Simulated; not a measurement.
# GaN: energy landscapes, part 3 of 3

The task, for GaN: break the symmetry and see whether a relaxation comes back and disturb the structure and relax it again.

DFT r2SCAN, scalar-relativistic, plane waves, PAW.

**6. Breaking the symmetry**

The COD entry's cell or inner coordinates are ideal or old and differ from later refinements, so a difference from it is no clean test against experiment.

All atoms moved at random, sigma 0.15 Å a component, cell strained at random, sigma 0.01. Displacements in the unstrained cell, with the mean shift removed:

```csv
atom,ux (Å),uy (Å),uz (Å)
Ga1,0.127,-0.033,-0.011
Ga2,0.050,0.141,-0.010
N3,-0.252,-0.181,0.090
N4,0.075,0.074,-0.069
```

Strain (xx, yy, zz, yz, xz, xy; engineering shear): (-0.0108, 0.0010, -0.0005, 0.0014, 0.0190, 0.0099).

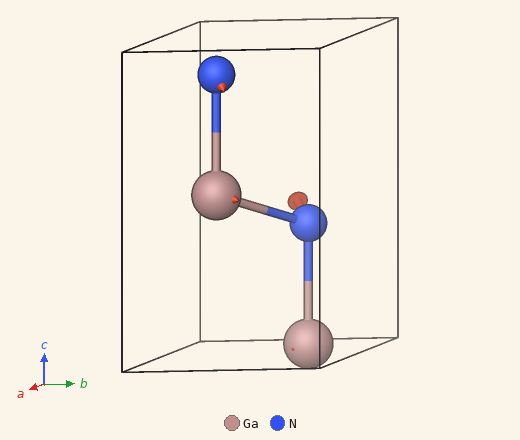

The displacements as arrows, enlarged. Each atom of the cell is drawn once.

**7. Single point of the disturbed structure**

Input file input.yaml:

```yaml
crystal:
  lattice:
    - [3.1488230896, 0.0157597107, 0.0301874259]
    - [-1.560763235, 2.7514512981, -0.0131023684]
    - [0.0491594686, 0.0037445263, 5.1811498758]
  atoms:
    - { symbol: Ga, position: [0.3673323173, 0.6545765143, 0.9969149155] }
    - { symbol: Ga, position: [0.707987635, 0.3843723055, 0.4972375837] }
    - { symbol: "N", position: [0.2211954281, 0.6010117247, 0.3932328947] }
    - { symbol: "N", position: [0.7034846196, 0.3600394555, 0.862614606] }
basis:
  ecutwfc: 500
kpoints:
  mp_grid: { grid: [12, 12, 4] }
hamiltonian:
  xc: r2scan
scf:
  occupations: { method: gaussian, width: 0.05 }
output:
  forces: true
  stress: true
  eigenvalues: true
```

Launch:

```sh
$ dft run input.yaml --threads 2 --pin off --max-ram 5120MiB --backend cpu --events-out ev --progress --plain --runs-dir out
```

Log, cut to the lines that bear on the results:

```text
Warning: RAYON_NUM_THREADS=2 ignored (pool sized by the plan → 2); use --threads N
[...]
Pseudopotentials: kind: paw
Pseudopotential: Ga, paw, valence charge 13, recommended cutoff 500 eV (meta_gga), Ga.paw
Pseudopotential: N, paw, valence charge 5, recommended cutoff 500 eV (meta_gga), N.paw
Functional definition: r2SCAN
[...]
Crystal: 4 atoms, lattice volume = 45.012 Å³
[...]
  atom   1  Ga    -1.70766942     0.97699538     0.65636586
  atom   2  Ga   -14.19265271    -7.06373215     4.89452358
  atom   3  N     15.22573084     7.42459160    -7.12829849
  atom   4  N      0.67455373    -1.33789814     1.57737850
[...]
--- Stress (GPa, compression-positive) ---
       60.492057      25.406265     -28.829543
       25.406263       6.743215      -9.600335
      -28.829555      -9.600346      10.918295
  P = ⅓ Tr σ = 26.0512 GPa (260.512 kbar)
--- Band table (eV; the first three rows and the last of 292) ---
[... band rows left out ...]
[...]
```

Run time: 26 s. Hardware: 2 threads of Oxide Virtual Turin-like (Zen 5), shared host; peak memory 0.74 GiB.

**8. Relaxation of the disturbed structure**

Changes to input.yaml since step 7:

```diff
@@ -22 +22,5 @@
   eigenvalues: true
+relax:
+  adjacent_minimum: "off"
+  f_tol: 0.01
+  max_steps: 80
```

Launch:

```sh
$ dft run input.yaml --threads 2 --pin off --max-ram 5120MiB --backend cpu --events-out ev --progress --plain --runs-dir out
```

Log, cut to the lines that bear on the results:

```text
Warning: output.stress: scf.convergence.dr2_threshold = 1e-7 eV (the SCF's general default) is looser than the 4e-10 eV advised for a printed stress (1e-10 eV for each atom of the cell: 4). What an SCF threshold leaves in a stress goes as its square root, and in the free energy as the [...]
Warning: RAYON_NUM_THREADS=2 ignored (pool sized by the plan → 2); use --threads N
[...]
[... 3 set-up lines as earlier in the session ...]
[...]
       -1.821173      -0.173366       1.170585
  P = ⅓ Tr σ = 2.0728 GPa (20.728 kbar)
--- Band table (eV; the first three rows and the last of 292) ---
[... band rows left out ...]
[...]
--- Relaxed structure (5 steps of the walk, 5 accepted, 0 SCFs on fresh bases) ---
  F+E_penalty+E_count = -8352.76192892 eV   max|allowed force component| = 1.487e-3 eV/Å
  atoms:
    - { symbol: Ga, position: [0.33179231222812267, 0.667331516294029, 0.9995283888674431] }
    - { symbol: Ga, position: [0.6654936815803616, 0.3324730474520329, 0.4995083486530866] }
    - { symbol: N, position: [0.3341670139720423, 0.6691041300908365, 0.37549242568168534] }
    - { symbol: N, position: [0.6685469922194734, 0.3310913061631013, 0.8754708366977846] }
```

Wall time 2 min (2 threads of Oxide Virtual Turin-like (Zen 5), shared host); peak memory 0.81 GiB.

Step by step:

```
step  E - E(step 1) (eV/cell)  largest force component (eV/Å)
   1                   0.0000                         15.2249
   2                  -1.9444                          6.6910
   3                  -3.0094                          0.0385
   4                  -3.0094                          0.0386
   5                  -3.0096                          0.0015
```

Step 1 is the start.

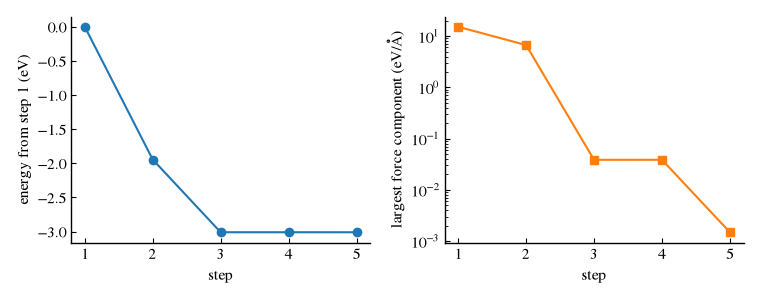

Energy and largest force along the relaxation.

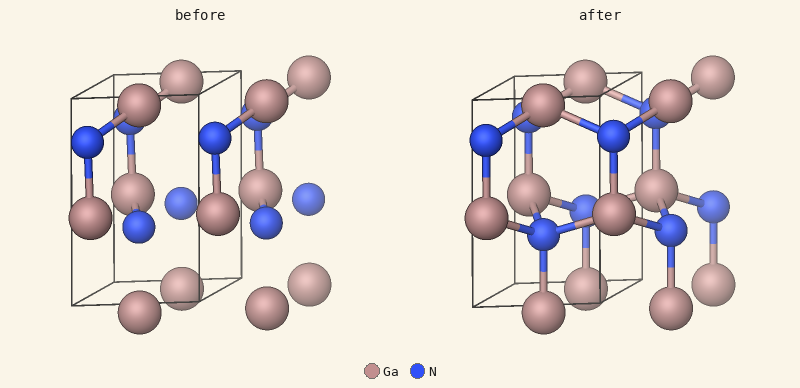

The structure before (left) and after (right) the relaxation, drawn at the same scale.

**9. Results**

This closing draws on all 3 parts. Changes of volume or cell count from the first structure of part 1.

| quantity | value |
| --- | --- |
| cost of the disturbance (test of stability by relaxation, step 3) | 791.8 meV/atom |
| end of the relaxation, from the reference (test of stability by relaxation, step 3) | +0.0 meV/atom |
| final space group (test of stability by relaxation, step 3) | P6_3mc (tolerance 0.05 Å; reference P6_3mc) |
| volume change (test of stability by relaxation, step 3) | -0.02 % |
| cost of the disturbance (symmetry broken, then relaxed, step 6) | 755.5 meV/atom |
| end of the relaxation, from the reference (symmetry broken, then relaxed, step 6) | +3.1 meV/atom |
| final space group (symmetry broken, then relaxed, step 6) | Cm (tolerance 0.05 Å; reference P6_3mc) |

In words: Test of stability by relaxation, step 3: it comes back to the reference (within 1.5 meV/atom), so the structure resists this disturbance. Symmetry broken, then relaxed, step 6: it ends 3.1 meV/atom above the reference, since the strained cell was held fixed. Where forces pass 15 eV/Å atoms stand far too close, the PAW spheres overlap strongly and those numbers are rough.
